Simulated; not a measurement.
# ScAl3: from the listed structure to its properties

Aim: for ScAl3, relax cell and atoms, see whether it has a gap, which orbitals make up the states near it and how charge is shared and compare with the cell as listed.

Computed with an electronic-structure code (DFT PBE, scalar-relativistic, plane waves, PAW, unless a step's input says otherwise).

## 1. The starting structure

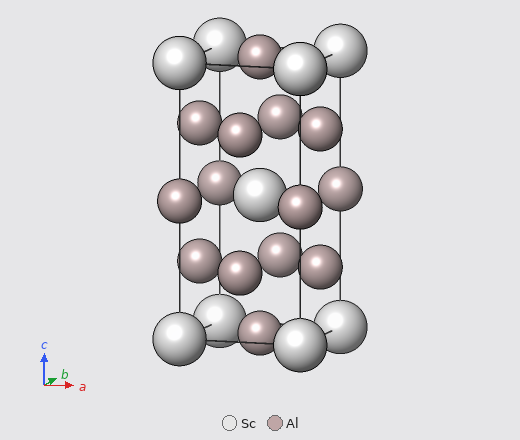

Start, viewed slightly off an axis; scandium white, aluminium light grey. Atoms on the faces are drawn again on the opposite ones. The cell drawn here is the conventional one.

As a file:

```cif
data_structure
_symmetry_space_group_name_H-M 'I4/mmm'
_symmetry_Int_Tables_number 139
_cell_length_a 4.0256
_cell_length_b 4.0256
_cell_length_c 8.8464
_cell_angle_alpha 90.000
_cell_angle_beta 90.000
_cell_angle_gamma 90.000
_cell_volume 143.36
loop_
_atom_site_label
_atom_site_type_symbol
_atom_site_symmetry_multiplicity
_atom_site_Wyckoff_symbol
_atom_site_fract_x
_atom_site_fract_y
_atom_site_fract_z
_atom_site_occupancy
Sc1 Sc 2 a 0.00000 0.00000 0.00000 1
Al1 Al 4 d 0.00000 0.50000 0.25000 1
Al2 Al 2 b 0.50000 0.50000 0.00000 1
```

Source of the structure: the Materials Project (structure only).

## 2. A first look at the start

Input file input.yaml:

```yaml
crystal:
  lattice:
    - [-2.012795, 2.012795, 4.423196]
    - [2.012795, -2.012795, 4.423196]
    - [2.012795, 2.012795, -4.423196]
  atoms:
    - { symbol: Sc, position: [0.0, 0.0, 0.0] }
    - { symbol: Al, position: [0.75, 0.25, 0.5] }
    - { symbol: Al, position: [0.25, 0.75, 0.5] }
    - { symbol: Al, position: [0.5, 0.5, 0.0] }
basis:
  ecutwfc: 420
kpoints:
  mp_grid: { grid: [6, 6, 6] }
hamiltonian:
  xc: pbe
scf:
  occupations: { method: gaussian, width: 0.1 }
output:
  forces: true
  stress: true
  eigenvalues: true
```

Command:

```sh
dft run input.yaml --threads 1 --pin off --max-ram 2560MiB --backend cpu --events-out ev --progress --plain --runs-dir out
```

The program printed, shortened:

```text
[...]
SCF converged after 6 iterations
Free energy (F): -3749.790901 eV
[...]
E sigma→0 (E₀):  -3749.786402 eV
Entropy (-TS):   -0.008998 eV (-2.250 meV/atom)
Fermi energy:    8.306129 eV
[...]
--- Forces (eV/Å), atoms counted from 1 ---
  atom   1  Sc     0.00000000     0.00000000     0.00000000
  atom   2  Al     0.00000000     0.00000000     0.00000000
  atom   3  Al    -0.00000000    -0.00000000    -0.00000000
  atom   4  Al     0.00000000     0.00000000    -0.00000000
[...]
--- Stress (GPa, compression-positive) ---
        0.281207      -0.000000       0.000000
       -0.000000       0.281207       0.000000
        0.000000       0.000000      -1.860782
  P = ⅓ Tr σ = -0.4328 GPa (-4.328 kbar)
--- Band table (eV; the first three rows and the last of 30) ---
  k-point 0: bands = ["-40.5460", "-19.2423", "-19.2157", "-19.2157", "-1.0309", "5.8053", "6.1156", "7.3586", "7.3586", "7.4784", "9.7821", "9.9346", "9.9346", "10.0752"]
[...]
```

Wall time 2.6 s (1 thread of Arm Neoverse V1, shared host); peak memory 0.34 GiB.

From the probe: pressure -0.4 GPa, largest force 0.00 eV/Å, gap on this mesh none (metal). By this gap the next run takes a mesh of 14×14×14.

## 3. Full relaxation

Changes to input.yaml since step 2:

```diff
@@ -13,3 +13,3 @@
 kpoints:
-  mp_grid: { grid: [6, 6, 6] }
+  mp_grid: { grid: [14, 14, 14] }
 hamiltonian:
@@ -22 +22,6 @@
   eigenvalues: true
+relax:
+  adjacent_minimum: "off"
+  f_tol: 0.005
+  max_steps: 80
+  cell: { stress_tol: 0.05 }
```

Command:

```sh
dft run input.yaml --threads 1 --pin off --max-ram 2560MiB --backend cpu --events-out ev --progress --plain --runs-dir out
```

The program printed, shortened:

```text
Warning: RAYON_NUM_THREADS=1 ignored (pool sized by the plan → 1); use --threads N
[...]
Pseudopotentials: kind: paw
Pseudopotential: Sc, paw, valence charge 11, recommended cutoff 420 eV (normal), Sc.paw
Pseudopotential: Al, paw, valence charge 3, recommended cutoff 420 eV (normal), Al.paw
Functional definition: PBE
[...]
Crystal: 4 atoms, lattice volume = 71.680 Å³
Basis set: ecut = 420 eV, 1387 PW (Γ), exchange–correlation on 72×72×72 points (8 copies of the dense FFT grid, shifted against one another)
Bands: 14, of which v1, the nominal top of the filled ones, is band 10 counted from 1 (9 counted from 0)
Symmetry: 16 space group operations
Space group: I4/mmm (ITA 139), of the structure as read, at distance tolerance 4.2e-5 Å
k-points: 244 of 2744
[...]
SCF iter   1: F=—  HF=-3749.780721 eV  |F-HF|=—  |Δ(HF+E_count)|=         —  Δρ=3.18e-3  dr2=1.46e-2  ethr=1.77e-3  ⟨swp⟩=5.6  Hψ=20592  notcnv=0
[...]
  P = ⅓ Tr σ = -0.0031 GPa (-0.031 kbar)
--- Band table (eV; the first three rows and the last of 244) ---
  k-point 0: bands = ["-40.4749", "-19.1677", "-19.1493", "-19.1493", "-1.0083", "5.8727", "6.1722", "7.3907", "7.3907", "7.5162", "9.8379", "9.9795", "9.9795", "10.1273"]
[...]
--- Relaxed structure (3 steps of the walk, 3 accepted, 1 SCFs on fresh bases) ---
  F+E_penalty+E_count = -3749.77723468 eV   max|allowed force component| = 6.939e-18 eV/Å   (the final SCF, on the basis selected at the relaxed cell)
  cell:  # Å, volume = 71.3652 Å³
    - [-2.0116331884873566, 2.0116331884873566, 4.408886237076184]
    - [2.0116331884873566, -2.0116331884873566, 4.408886237076184]
    - [2.0116331884873566, 2.0116331884873566, -4.408886237076184]
  atoms:
    - { symbol: Sc, position: [1.0216034851990926e-34, 7.869015250689943e-34, 9.74784382336252e-34] }
    - { symbol: Al, position: [0.7499999999999999, 0.25000000000000006, 0.49999999999999994] }
    - { symbol: Al, position: [0.25000000000000006, 0.7499999999999999, 0.49999999999999994] }
    - { symbol: Al, position: [0.5, 0.5, -9.383023873007894e-34] }
```

It took 61 s on 1 thread of Arm Neoverse V1, shared host; peak memory 0.53 GiB.

Relaxation path:

| step | E - E(step 1) (eV/cell) | largest force component (eV/Å) | pressure (GPa) | volume (Å³) |
| --- | --- | --- | --- | --- |
| 1 | 0.0000 | 0.0000 | -0.35 | 71.68 |
| 2 | -0.0003 | 0.0000 | 0.34 | 71.07 |
| 3 | -0.0006 | 0.0000 | 0.00 | 71.37 |
| 4 | -0.0005 | 0.0000 | 0.00 | 71.37 |

Step 1 is the start. Step 4 repeats the geometry before it on a plane-wave basis chosen anew for that cell, so its energy need not be comparable with the rows above.

Lengths and angles in the start's conventional setting:

|  | before | after | change |
| --- | --- | --- | --- |
| a (Å) | 4.026 | 4.023 | -0.1 % |
| b (Å) | 4.026 | 4.023 | -0.1 % |
| c (Å) | 8.846 | 8.818 | -0.3 % |
| volume (Å³/atom) | 17.92 | 17.84 | -0.4 % |
| shortest distance (Å) | 2.847 | 2.845 | -0.1 % |
| space group (0.01 Å) | I4/mmm | I4/mmm | same |

The run keeps the 16 symmetry operations of the start, so it could not have lowered the symmetry.

## 4. Variant: mp_grid.grid [9, 9, 9], dispersion d3bjatm

Input file input.yaml:

```yaml
crystal:
  lattice:
    - [-2.0116331885, 2.0116331885, 4.4088862371]
    - [2.0116331885, -2.0116331885, 4.4088862371]
    - [2.0116331885, 2.0116331885, -4.4088862371]
  atoms:
    - { symbol: Sc, position: [0.0, 0.0, 0.0] }
    - { symbol: Al, position: [0.75, 0.25, 0.5] }
    - { symbol: Al, position: [0.25, 0.75, 0.5] }
    - { symbol: Al, position: [0.5, 0.5, 0.0] }
basis:
  ecutwfc: 420
kpoints:
  mp_grid: { grid: [9, 9, 9] }
hamiltonian:
  xc: pbe
  dispersion: d3bjatm
scf:
  occupations: { method: gaussian, width: 0.1 }
output:
  forces: true
  eigenvalues: true
  stress: true
```

Command:

```sh
dft run input.yaml --threads 1 --pin off --max-ram 2560MiB --backend cpu --events-out ev --progress --plain --runs-dir out
```

The program printed, shortened:

```text
Warning: RAYON_NUM_THREADS=1 ignored (pool sized by the plan → 1); use --threads N
[...]
[... 4 set-up lines as earlier in the session ...]
[...]
Crystal: 4 atoms, lattice volume = 71.365 Å³
Basis set: ecut = 420 eV, 1371 PW (Γ), exchange–correlation on 72×72×72 points (8 copies of the dense FFT grid, shifted against one another)
Bands: 14, of which v1, the nominal top of the filled ones, is band 10 counted from 1 (9 counted from 0)
[... 1 set-up line as earlier in the session ...]
Space group: I4/mmm (ITA 139), of the structure as read, at distance tolerance 4.1e-5 Å
k-points: 75 of 729
[...]
SCF iter   1: F=—  HF=-3751.145097 eV  |F-HF|=—  |Δ(HF+E_count)|=         —  Δρ=3.04e-3  dr2=1.30e-2  ethr=1.77e-3  ⟨swp⟩=5.6  Hψ=6324  notcnv=0
[...]
SCF iter   6: F=-3751.141619 eV  HF=-3751.141619 eV  |F-HF|=5.21e-9  |Δ(HF+E_count)|=   2.45e-8  Δρ=2.90e-6  dr2=8.60e-9  ethr=5.00e-10  ⟨swp⟩=5.4  Hψ=4559  notcnv=0
[...]
SCF converged after 6 iterations
Free energy (F): -3751.141619 eV
[...]
E sigma→0 (E₀):  -3751.136521 eV
Entropy (-TS):   -0.010196 eV (-2.549 meV/atom)
Fermi energy:    8.402184 eV
[...]
--- Forces (eV/Å), atoms counted from 1 ---
  atom   1  Sc     0.00000000     0.00000000     0.00000000
  atom   2  Al     0.00000000     0.00000000     0.00000000
  atom   3  Al     0.00000000    -0.00000000     0.00000000
  atom   4  Al    -0.00000000    -0.00000000     0.00000000
[...]
--- Stress (GPa, compression-positive) ---
       -3.054790       0.000000       0.000000
        0.000000      -3.054790      -0.000000
       -0.000000       0.000000      -2.920652
  P = ⅓ Tr σ = -3.0101 GPa (-30.101 kbar)
--- Band table (eV; the first three rows and the last of 75) ---
  k-point 0: bands = ["-40.4712", "-19.1600", "-19.1478", "-19.1478", "-1.0085", "5.8725", "6.1715", "7.3923", "7.3923", "7.5149", "9.8379", "9.9774", "9.9774", "10.1270"]
[...]
```

Wall time 4.7 s (1 thread of Arm Neoverse V1, shared host); peak memory 0.37 GiB.

```
    run     ending                                     energy change  pressure (GPa)  gap (eV)  force (eV/Å)  cycles   time
 step 3  converged                                                 0             0.0      0.00          0.00       -   61 s
variant  converged  -341.1 meV/atom (offset of the dispersion model)            -3.0      0.00          0.00       6  4.7 s
```

Changing the k-point mesh and dispersion term moves the energy by -341.1 meV/atom, and the pressure goes from 0.0 to -3.0 GPa.

[end of part 1 of 2]
